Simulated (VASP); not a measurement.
# MgF2 (Sellaite): gap against volume and shear, part 3 of 4

Aim: follow the gap and pressure of MgF2 (Sellaite) through compression, expansion and shear. All runs use LDA. Left out of this account: 1 further run (fields: a reference on another mesh). The start is a cell from a database of measured crystal structures.

VASP 6.6.1; LDA; plane waves and PAW (Mg, F).

So far, least gap on mesh and path (eV): step 2 (bands, cell as listed) 6.75; step 3 (cell volume +4.0 %) 6.49; step 4 (cell volume +8.0 %) 6.24.

## Step 5: Bands, sheared, principal strains -1.3, -0.2, +1.5 %

The cell is sheared at fixed volume, which lowers its symmetry.

The input, INCAR:

```
SYSTEM = MgF2
PREC = Accurate
ENCUT = 520
EDIFF = 1E-06
NELM = 100
ISMEAR = -1
SIGMA = 0.05
LREAL = .FALSE.
ALGO = Normal
GGA = CA
NBANDS = 32
LORBIT = 11
LWAVE = .FALSE.
LCHARG = .FALSE.
KPAR = 4
```

The input, POSCAR:

```
MgF2
1.0
    4.6241550000     -0.0012640000      0.0455820000
   -0.0012640000      4.6089350000     -0.0433120000
    0.0300790000     -0.0285810000      3.0637630000
Mg F
2 4
Direct
    0.0000000000      0.0000000000      0.0000000000
    0.5000000000      0.5000000000      0.5000000000
    0.3030000000      0.3030000000      0.0000000000
    0.1970000000      0.8030000000      0.5000000000
    0.6970000000      0.6970000000      0.0000000000
    0.8030000000      0.1970000000      0.5000000000
```

The input, KPOINTS:

```
Automatic mesh
0
Gamma
5 5 8
0 0 0
```

The input, KPOINTS_OPT:

```
Line mode
16
Line-mode
Reciprocal
  0.00000000  -0.50000000   0.00000000 X
  0.00000000   0.00000000   0.00000000 GAMMA

  0.00000000   0.00000000   0.00000000 GAMMA
  0.50000000   0.00000000   0.00000000 Y

  0.50000000  -0.50000000   0.00000000 L
  0.00000000   0.00000000   0.00000000 GAMMA

  0.00000000   0.00000000   0.00000000 GAMMA
  0.00000000   0.00000000   0.50000000 Z

  0.00000000  -0.50000000   0.50000000 N
  0.00000000   0.00000000   0.00000000 GAMMA

  0.00000000   0.00000000   0.00000000 GAMMA
  0.50000000   0.00000000   0.50000000 M

  0.50000000  -0.50000000   0.50000000 R
  0.00000000   0.00000000   0.00000000 GAMMA
```

The projector-augmented-wave data sets are Mg and F (LDA family, release 64).

Started as:

```
$ mpirun -np 4 vasp_std
```

Log:

```text
[... set-up lines as in an earlier step ...]
 entering main loop
       N       E                     dE             d eps       ncg     rms          rms(c)
DAV:   1     0.136477991390E+03    0.13648E+03   -0.17206E+04  6952   0.939E+02
DAV:   2    -0.317181165125E+02   -0.16820E+03   -0.16326E+03  7688   0.239E+02
DAV:   3    -0.375276951081E+02   -0.58096E+01   -0.57887E+01  7856   0.392E+01
DAV:   4    -0.375540379986E+02   -0.26343E-01   -0.26342E-01  6984   0.297E+00
DAV:   5    -0.375541598770E+02   -0.12188E-03   -0.12188E-03  7888   0.186E-01    0.948E+00
DAV:   6    -0.350880810988E+02    0.24661E+01   -0.57267E+00  7280   0.152E+01    0.287E+00
DAV:   7    -0.350357555237E+02    0.52326E-01   -0.62272E-02  7000   0.137E+00    0.179E+00
DAV:   8    -0.350061691624E+02    0.29586E-01   -0.38302E-02  7512   0.154E+00    0.230E-01
DAV:   9    -0.350058757754E+02    0.29339E-03   -0.39728E-04  7568   0.128E-01    0.133E-01
DAV:  10    -0.350058583362E+02    0.17439E-04   -0.18023E-04  7496   0.851E-02    0.175E-02
DAV:  11    -0.350058546254E+02    0.37108E-05   -0.11487E-05  7512   0.231E-02    0.447E-03
DAV:  12    -0.350058546181E+02    0.72882E-08   -0.16513E-07  4760   0.343E-03
   1 F= -.35005855E+02 E0= -.35005855E+02  d E =-.353255E-10
 Start KPOINTS_OPT (optional k-point list driver)
k-point batch [1-101\112]
       N       E                     dE             ncg
DAV:   1    -0.694223719125E+04   -0.59071E+05     6648
DAV:   2    -0.244104627062E+05   -0.17468E+05     7664
DAV:   3    -0.250829677530E+05   -0.67251E+03     7824
DAV:   4    -0.250860064443E+05   -0.30387E+01     7192
DAV:   5    -0.250860203825E+05   -0.13938E-01     7856
DAV:   6    -0.250860204610E+05   -0.78465E-04     7184
DAV:   7    -0.250860204615E+05   -0.49340E-06     6304
k-point batch [102-112\112]
       N       E                     dE             ncg
DAV:   1     0.476291490202E+05   -0.59666E+04      736
DAV:   2     0.457309672219E+05   -0.18982E+04      808
DAV:   3     0.456611649500E+05   -0.69802E+02      864
DAV:   4     0.456608506279E+05   -0.31432E+00      752
DAV:   5     0.456608491810E+05   -0.14469E-02      872
DAV:   6     0.456608491729E+05   -0.81439E-05      752
DAV:   7     0.456608491728E+05   -0.52481E-07      736
```

Wall time 25 s (4 MPI ranks of AMD EPYC 9R45, shared host); peak memory 1.4 GiB; 98 s of CPU time.

Parts of OUTCAR (step 5):

```text
   k-points           NKPTS =    101   k-points in BZ     NKDIM =    101   number of bands    NBANDS=     32

   ENCUT  =  520.0 eV  38.22 Ry    6.18 a.u.   8.60  8.57  5.70*2*pi/ulx,y,z

   NELECT =      32.0000    total number of electrons

 E-fermi :  -0.5520

 k-point     1 :       0.0000    0.0000    0.0000
  band No.  band energies     occupation
    ...
     12      -2.8393      2.00000
     13      -2.3364      2.00000
     14      -1.9106      2.00000
     15      -1.8984      2.00000
     16      -1.5813      2.00000
     17       5.1573      0.00000
     18      10.2176      0.00000
     19      10.2231      0.00000
     20      11.6237      0.00000
     21      12.4441      0.00000
    ...

  Total       -2.4627054     -2.3926787     -2.7681132      0.0046976      0.4735506     -0.4959060
  in kB      -60.4386878    -58.7201218    -67.9338781      0.1152875     11.6216809    -12.1703173
  external PRESSURE =     -62.3642292 kB  Pullay stress =       0.0000000 kB

 POSITION                                       TOTAL-FORCE (eV/Angst)
 -----------------------------------------------------------------------------------
      0.00000      0.00000      0.00000        -0.000000     -0.000000      0.000000
      2.32648      2.28954      1.53302         0.000000     -0.000000      0.000000
      1.40074      1.39612      0.00069         0.038306      0.036179      0.002021
      0.92498      3.68644      1.50608        -0.029247      0.027177     -0.083881
      3.22216      3.21155      0.00158        -0.038306     -0.036179     -0.002021
      3.72799      0.89265      1.55995         0.029247     -0.027177      0.083881
 -----------------------------------------------------------------------------------
    total drift:                                0.000000     -0.000000     -0.000000

  FREE ENERGIE OF THE ION-ELECTRON SYSTEM (eV)
  ---------------------------------------------------
  free  energy   TOTEN  =       -35.0058546181 eV

  energy  without entropy=      -35.0058546181  energy(sigma->0) =      -35.00585462

[... 1 part as in an earlier step ...]

[... 14 further parts left out ...]
```

The path and its labels are those of the sheared lattice, so a letter need not mean the same point as in the unstrained cell.

Numbers from this step:

```yaml
irreducible_k_points: 101
symmetry_operations: 2
free_energy_toten: -35.01 eV
fermi_energy: -0.552 eV
pressure: -6.236 GPa
least_gap_on_mesh_and_path: 6.738 eV
least_direct_gap_on_mesh_and_path: 6.739 eV
```

The electronic bands at the labelled points (eV, zero at the valence-band top; v1 is the highest filled band, c1 the lowest empty one):

| point | v4 | v3 | v2 | v1 | c1 | c2 | c3 | c4 |
| --- | --- | --- | --- | --- | --- | --- | --- | --- |
| X | -1.02 | -1.01 | -0.39 | -0.39 | 9.15 | 9.15 | 13.03 | 13.03 |
| Γ | -0.76 | -0.33 | -0.32 | 0.00 | 6.74 | 11.80 | 11.80 | 13.20 |
| Y | -1.01 | -1.01 | -0.38 | -0.38 | 9.14 | 9.14 | 13.03 | 13.03 |
| jump to L | -0.98 | -0.98 | -0.79 | -0.79 | 10.85 | 10.86 | 10.90 | 10.91 |
| Γ | -0.76 | -0.33 | -0.32 | 0.00 | 6.74 | 11.80 | 11.80 | 13.20 |
| Z | -1.20 | -1.20 | -0.88 | -0.88 | 11.43 | 11.44 | 14.41 | 14.45 |
| jump to N | -0.79 | -0.72 | -0.71 | -0.63 | 12.33 | 12.35 | 12.96 | 13.11 |
| Γ | -0.76 | -0.33 | -0.32 | 0.00 | 6.74 | 11.80 | 11.80 | 13.20 |
| M | -0.80 | -0.73 | -0.71 | -0.64 | 12.32 | 12.35 | 12.94 | 13.09 |
| jump to R | -0.64 | -0.62 | -0.49 | -0.47 | 12.87 | 12.87 | 12.90 | 12.92 |
| Γ | -0.76 | -0.33 | -0.32 | 0.00 | 6.74 | 11.80 | 11.80 | 13.20 |

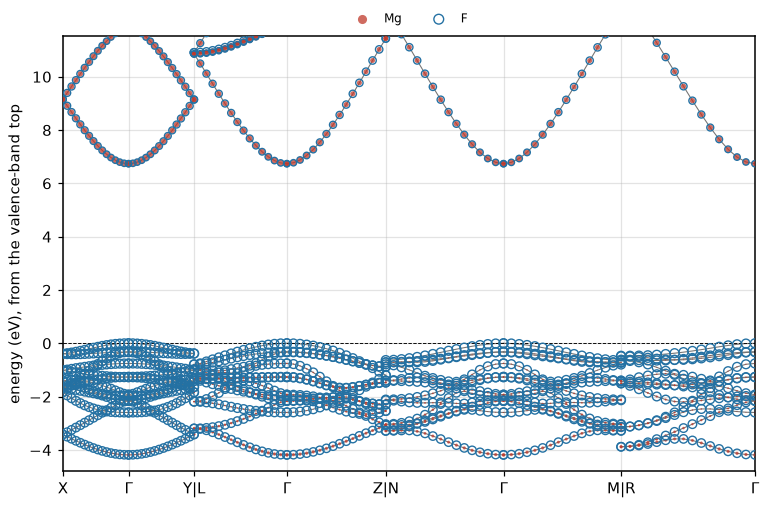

Electronic bands along the path; dots are coloured as in the legend, and their area grows with the weight.

Force by atom:

| atom | x (eV/Å) | y (eV/Å) | z (eV/Å) | size |
| --- | --- | --- | --- | --- |
| Mg1 | 0.0000 | 0.0000 | 0.0000 | 0.0000 |
| Mg2 | 0.0000 | 0.0000 | 0.0000 | 0.0000 |
| F3 | 0.0383 | 0.0362 | 0.0020 | 0.0527 |
| F4 | -0.0292 | 0.0272 | -0.0839 | 0.0929 |
| F5 | -0.0383 | -0.0362 | -0.0020 | 0.0527 |
| F6 | 0.0292 | -0.0272 | 0.0839 | 0.0929 |

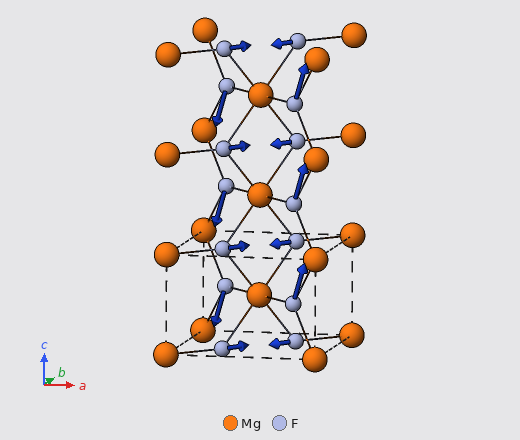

Force as arrows, the longest 0.0929 eV/Å. 1×1×3 cells are drawn. Some periodic images of atoms are drawn too.

The gap is 6.74 eV, direct at Γ. That is -0.01 eV from the cell as listed. The pressure is -6.24 GPa, and the symmetry operations fall from 16 to 2.

## Step 6: Bands, volume times 0.96

The cell is compressed evenly, with fractional positions held.

INCAR is that of step 5.

Edit POSCAR of step 5 so:

```diff
@@ -2,5 +2,5 @@
 1.0
-    4.6241550000     -0.0012640000      0.0455820000
-   -0.0012640000      4.6089350000     -0.0433120000
-    0.0300790000     -0.0285810000      3.0637630000
+    4.5624923375      0.0000000000      0.0000000000
+    0.0000000000      4.5624923375      0.0000000000
+    0.0000000000      0.0000000000      3.0107517003
 Mg F
```

KPOINTS is that of step 5.

The input, KPOINTS_OPT:

```
Line mode
16
Line-mode
Reciprocal
  0.00000000   0.00000000   0.00000000 GAMMA
  0.00000000   0.50000000   0.00000000 X

  0.00000000   0.50000000   0.00000000 X
  0.50000000   0.50000000   0.00000000 M

  0.50000000   0.50000000   0.00000000 M
  0.00000000   0.00000000   0.00000000 GAMMA

  0.00000000   0.00000000   0.00000000 GAMMA
  0.00000000   0.00000000   0.50000000 Z

  0.00000000   0.00000000   0.50000000 Z
  0.00000000   0.50000000   0.50000000 R

  0.00000000   0.50000000   0.50000000 R
  0.50000000   0.50000000   0.50000000 A

  0.50000000   0.50000000   0.50000000 A
  0.00000000   0.00000000   0.50000000 Z

  0.00000000   0.50000000   0.00000000 X
  0.00000000   0.50000000   0.50000000 R

  0.50000000   0.50000000   0.00000000 M
  0.50000000   0.50000000   0.50000000 A
```

Started as:

```
$ mpirun -np 4 vasp_std
```

Log:

```text
[... set-up lines as in an earlier step ...]
 entering main loop
       N       E                     dE             d eps       ncg     rms          rms(c)
DAV:   1     0.135157999377E+03    0.13516E+03   -0.17294E+04  2056   0.945E+02
DAV:   2    -0.319332342211E+02   -0.16709E+03   -0.16252E+03  2264   0.242E+02
DAV:   3    -0.375946219305E+02   -0.56614E+01   -0.56409E+01  2304   0.389E+01
DAV:   4    -0.376200089641E+02   -0.25387E-01   -0.25386E-01  2072   0.293E+00
DAV:   5    -0.376201258055E+02   -0.11684E-03   -0.11684E-03  2296   0.183E-01    0.953E+00
DAV:   6    -0.351555152154E+02    0.24646E+01   -0.56188E+00  2104   0.152E+01    0.281E+00
DAV:   7    -0.351063850920E+02    0.49130E-01   -0.65249E-02  2088   0.142E+00    0.178E+00
DAV:   8    -0.350790581845E+02    0.27327E-01   -0.34044E-02  2184   0.148E+00    0.226E-01
DAV:   9    -0.350787540788E+02    0.30411E-03   -0.41730E-04  2272   0.133E-01    0.122E-01
DAV:  10    -0.350787509581E+02    0.31207E-05   -0.14210E-04  2200   0.757E-02    0.182E-02
DAV:  11    -0.350787472046E+02    0.37535E-05   -0.12309E-05  2216   0.240E-02    0.429E-03
DAV:  12    -0.350787471667E+02    0.37909E-07   -0.17944E-07  1328   0.380E-03
   1 F= -.35078747E+02 E0= -.35078747E+02  d E =-.146302E-10
 Start KPOINTS_OPT (optional k-point list driver)
k-point batch [1-30\144]
       N       E                     dE             ncg
DAV:   1    -0.174993975053E+04   -0.14736E+05     1984
DAV:   2    -0.704149387088E+04   -0.52916E+04     2272
DAV:   3    -0.724013832291E+04   -0.19864E+03     2360
DAV:   4    -0.724105345207E+04   -0.91513E+00     2056
DAV:   5    -0.724105752010E+04   -0.40680E-02     2272
DAV:   6    -0.724105754219E+04   -0.22092E-04     2040
DAV:   7    -0.724105754235E+04   -0.15804E-06     1792
[...]
k-point batch [121-144\144]
       N       E                     dE             ncg
DAV:   1     0.224499797881E+04   -0.28793E+05     1616
DAV:   2    -0.171121613810E+04   -0.39562E+04     1888
DAV:   3    -0.185356608745E+04   -0.14235E+03     1832
DAV:   4    -0.185421222215E+04   -0.64613E+00     1640
DAV:   5    -0.185421518132E+04   -0.29592E-02     1808
DAV:   6    -0.185421519776E+04   -0.16445E-04     1584
DAV:   7    -0.185421519789E+04   -0.12894E-06     1400
```

Run time: 17 s. Hardware: 4 MPI ranks; peak memory 0.77 GiB; 65 s of CPU time.

Parts of OUTCAR (step 6):

```text
   ENCUT  =  520.0 eV  38.22 Ry    6.18 a.u.   8.48  8.48  5.60*2*pi/ulx,y,z

   NELECT =      32.0000    total number of electrons

 E-fermi :  -0.2616

 k-point     1 :       0.0000    0.0000    0.0000
  band No.  band energies     occupation
    ...
     12      -2.6364      2.00000
     13      -2.0862      2.00000
     14      -1.6645      2.00000
     15      -1.6645      2.00000
     16      -1.3315      2.00000
     17       5.7104      0.00000
     18      10.7711      0.00000
     19      10.7711      0.00000
     20      12.1661      0.00000
     21      12.9710      0.00000
    ...

  Total       -0.8697205     -0.8697205     -0.6596156     -0.0000000      0.0000000      0.0000000
  in kB      -22.2336636    -22.2336636    -16.8625107     -0.0000000      0.0000000      0.0000000
  external PRESSURE =     -20.4432793 kB  Pullay stress =       0.0000000 kB

 POSITION                                       TOTAL-FORCE (eV/Angst)
 -----------------------------------------------------------------------------------
      0.00000      0.00000      0.00000         0.000000      0.000000      0.000000
      2.28125      2.28125      1.50538         0.000000      0.000000      0.000000
      1.38244      1.38244      0.00000        -0.012604     -0.012604      0.000000
      0.89881      3.66368      1.50538         0.012604     -0.012604      0.000000
      3.18006      3.18006      0.00000         0.012604      0.012604     -0.000000
      3.66368      0.89881      1.50538        -0.012604      0.012604      0.000000
 -----------------------------------------------------------------------------------
    total drift:                                0.000000     -0.000000     -0.000000

  FREE ENERGIE OF THE ION-ELECTRON SYSTEM (eV)
  ---------------------------------------------------
  free  energy   TOTEN  =       -35.0787471667 eV

  energy  without entropy=      -35.0787471667  energy(sigma->0) =      -35.07874717

[... 5 parts as in an earlier step ...]

[... 11 further parts left out ...]
```

Numbers from this step:

* irreducible k-points: 30
* symmetry operations: 16
* free energy (TOTEN): -35.08 eV
* Fermi energy: -0.2616 eV
* pressure: -2.044 GPa
* least gap on mesh and path: 7.042 eV
* least direct gap on mesh and path: 7.042 eV

The electronic bands at the labelled points (eV, zero at the valence-band top; v1 is the highest filled band, c1 the lowest empty one):

```
    point     v4     v3     v2     v1     c1     c2     c3     c4
        Γ  -0.75  -0.33  -0.33   0.00   7.04  12.10  12.10  13.50
        X  -1.03  -1.03  -0.41  -0.41   9.49   9.49  13.35  13.35
        M  -1.01  -1.01  -0.85  -0.85  11.20  11.20  11.30  11.30
        Γ  -0.75  -0.33  -0.33   0.00   7.04  12.10  12.10  13.50
        Z  -1.28  -1.28  -0.93  -0.93  11.82  11.82  14.80  14.80
        R  -0.79  -0.79  -0.72  -0.72  12.67  12.67  13.47  13.47
        A  -0.66  -0.66  -0.51  -0.51  13.11  13.11  13.37  13.37
        Z  -1.28  -1.28  -0.93  -0.93  11.82  11.82  14.80  14.80
jump to X  -1.03  -1.03  -0.41  -0.41   9.49   9.49  13.35  13.35
        R  -0.79  -0.79  -0.72  -0.72  12.67  12.67  13.47  13.47
jump to M  -1.01  -1.01  -0.85  -0.85  11.20  11.20  11.30  11.30
        A  -0.66  -0.66  -0.51  -0.51  13.11  13.11  13.37  13.37
```

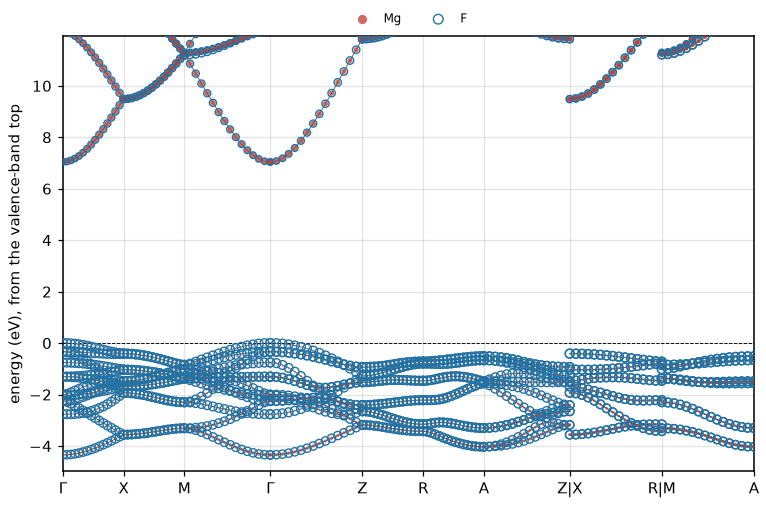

Electronic bands along the path; dots are coloured as in the legend, and their area grows with the weight.

The gap is 7.04 eV, direct at Γ. That is +0.29 eV from the cell as listed. The pressure is -2.04 GPa.

(Part 3 of 4 ends here.)

[Lines on the potential files, build, host, timing and source positions are cut from VASP's logs without a mark.]

[Logs are printed without paths, hosts, clocks, repeated set-up lines and the standing remarks that a program may print on its own settings, such as how far it seeks lower states.]

[Hosts, paths, dates, database ids (printed as entryN), source tags and the programs' standing remarks are cut or masked in the printed files.]

[A measured line is paired with the nearest computed mode of its activity, which favours agreement.]

[In band tables of VASP the shares of atoms and orbitals are scaled to a sum of 1 inside the atoms' spheres.]
